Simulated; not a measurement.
## From response functions to U, by hand: EuAg4Sb2

Given the printed responses of EuAg4Sb2, obtain U by hand and check it against the program.

Main program and level: unnamed code; PBE, U by linear response; plane waves, U on orthogonalised atomic orbitals unless named otherwise, collinear spin, no spin–orbit coupling.

### Step 1. The structure

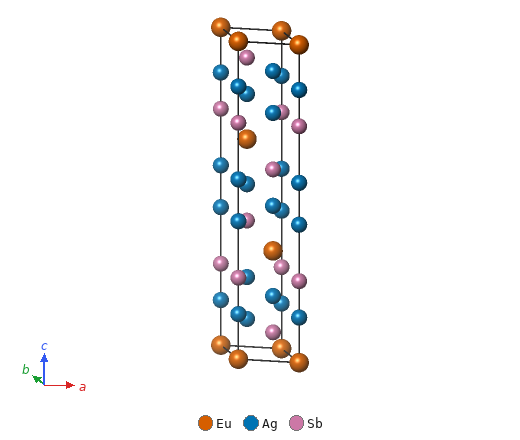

The cell as given, slightly off an axis (europium orange, silver blue, antimony pink). This picture shows the conventional cell, with its axes. Some periodic images of atoms are drawn too.

Coordinates:

```cif
data_structure
_symmetry_space_group_name_H-M 'R-3m:H'
_symmetry_Int_Tables_number 166
_cell_length_a 4.7239
_cell_length_b 4.7239
_cell_length_c 24.6890
_cell_angle_alpha 90.000
_cell_angle_beta 90.000
_cell_angle_gamma 120.000
_cell_volume 477.13
loop_
_atom_site_label
_atom_site_type_symbol
_atom_site_symmetry_multiplicity
_atom_site_Wyckoff_symbol
_atom_site_fract_x
_atom_site_fract_y
_atom_site_fract_z
_atom_site_occupancy
Eu1 Eu 3 a 0.00000 0.00000 0.00000 1
Ag1 Ag 6 c 0.33333 0.66667 0.80863 1
Ag2 Ag 6 c 0.66667 0.33333 0.76744 1
Sb1 Sb 6 c 0.33333 0.66667 0.92301 1
```

### Step 2. The response run

The input, input.yaml:

```yaml
crystal:
  lattice:
    - [2.36195, 1.363672468, 8.229666667]
    - [-2.36195, 1.363672468, 8.229666667]
    - [0.0, -2.727344937, 8.229666667]
  atoms:
    - { symbol: Eu, position: [0.0, 0.0, 0.0], spin: 7.6 }
    - { symbol: Ag, position: [0.14196, 0.14196, 0.14196] }
    - { symbol: Ag, position: [0.85804, 0.85804, 0.85804] }
    - { symbol: Ag, position: [0.43411, 0.43411, 0.43411] }
    - { symbol: Ag, position: [0.56589, 0.56589, 0.56589] }
    - { symbol: Sb, position: [0.25634, 0.25634, 0.25634] }
    - { symbol: Sb, position: [0.74366, 0.74366, 0.74366] }
magnetization:
  spin_polarized: true
kpoints:
  mp_grid: { grid: [8, 8, 8] }
hamiltonian:
  xc: pbe
  hubbard:
    sites: [{ species: Eu, l: f, u_eff: linear-response }]
    projectors: ortho-atomic
    lr: { qmesh: [2, 2, 2] }
scf:
  occupations: { method: fermi_dirac, width: 0.1 }
output:
  eigenvalues: true
```

The run is started by

```sh
$ dft run input.yaml --threads 4 --pin off --max-ram 14336MiB --backend cpu --events-out ev --progress --plain --runs-dir out
```

Numbers of over 12 decimals in the logs are rounded to 6 here.

Output:

```text
[...]
k-point 1 ↑: bands = [... 58 lower, 11.3076, 11.3233, 12.3631, 13.0165, 13.1371, 13.7741, 13.9530, 14.7796, ... 13 higher]
  k-point 2 ↑: bands = [... 58 lower, 11.2970, 11.3094, 11.5089, 11.9047, 12.5627, 13.1019, 13.4771, 14.6391, ... 13 higher]
  k-point 64 ↓: bands = [... 58 lower, 14.3227, 14.8860, 16.2548, 16.2548, 16.6370, 17.3148, 17.3148, 17.5902, ... 13 higher]
Occupation matrices written to <dir>
[key lines of the parts left out:]
SCF converged after 15 iterations
Magnetization: 7.0491 μB (65.0246 up, 57.9754 down)
Free energy (F): -52099.587313 eV
Fermi energy:    13.870795 eV
```

Run time: 16 min. Hardware: 4 threads of Arm Neoverse V1, shared host; peak memory 6.1 GiB; 62 min of CPU time.

The cell holds one Eu shell, so at each wavevector the bare response χ₀ and the screened one χ are single numbers (electrons per eV of shift):

| q (fractions) | weight | χ₀ | χ |
| --- | --- | --- | --- |
| 0 0 0 | 0.125 | -0.5703 | -0.1172 |
| 0 0 -0.5 | 0.375 | -1.059 | -0.1229 |
| 0 -0.5 -0.5 | 0.375 | -1.061 | -0.1227 |
| -0.5 -0.5 -0.5 | 0.125 | -1.059 | -0.1196 |

### Step 3. U from the wavevectors

In the supercell that the mesh stands for, the matrices χ₀ and χ are diagonal in q. The on-site element of χ₀⁻¹ − χ⁻¹ is then the weighted mean of 1/χ₀(q) − 1/χ(q):

| q | 1/χ₀ | 1/χ | difference (eV) | × weight |
| --- | --- | --- | --- | --- |
| 0 0 0 | -1.753 | -8.532 | 6.779 | 0.847 |
| 0 0 -0.5 | -0.944 | -8.137 | 7.192 | 2.697 |
| 0 -0.5 -0.5 | -0.943 | -8.150 | 7.207 | 2.703 |
| -0.5 -0.5 -0.5 | -0.944 | -8.361 | 7.417 | 0.927 |

The sum is U = 7.17 eV.

### Step 4. Summary of results

```
U by hand                          : 7.17 eV
the program's plain matrix element : 7.17 eV
the U that it reports              : 7.20 eV
```

The hand sum gives 7.17 eV against the program's plain element of 7.17 eV; it reports 7.20 eV, after a correction for the finite mesh. The point q = 0 alone, where all images are shifted together, would give 6.78 eV. Inverting the averaged responses instead, 1/⟨χ₀⟩ − 1/⟨χ⟩ = 7.22 eV, leaves out how a shift on one site moves its neighbours. U belongs to the state on which the response was measured and to the projectors (ortho-atomic); the state printed in the log is the closing SCF at the computed U.

1 further run of the session is left out of this account and of its counts and ranges: runs hit by known faults of a program or its files, repeats, responses too ill-conditioned to give a U, cells squeezed past sense, harmless faults, or fits whose shells could not be counted again from the structure.

[Logs and program files are shortened in this print: banners, set-up blocks, solver, clock and traceback lines can be left out without a mark of their own.]

[Logs are printed without paths, hosts, clocks, repeated set-up lines and the standing remarks that a program may print on its own settings, such as how far it seeks lower states.]

[Hosts, paths, dates, database ids (printed as entryN), source tags and the programs' standing remarks are cut or masked in the printed files.]

[Where a cell is said to come from a database of computed structures, the database is the Materials Project.]
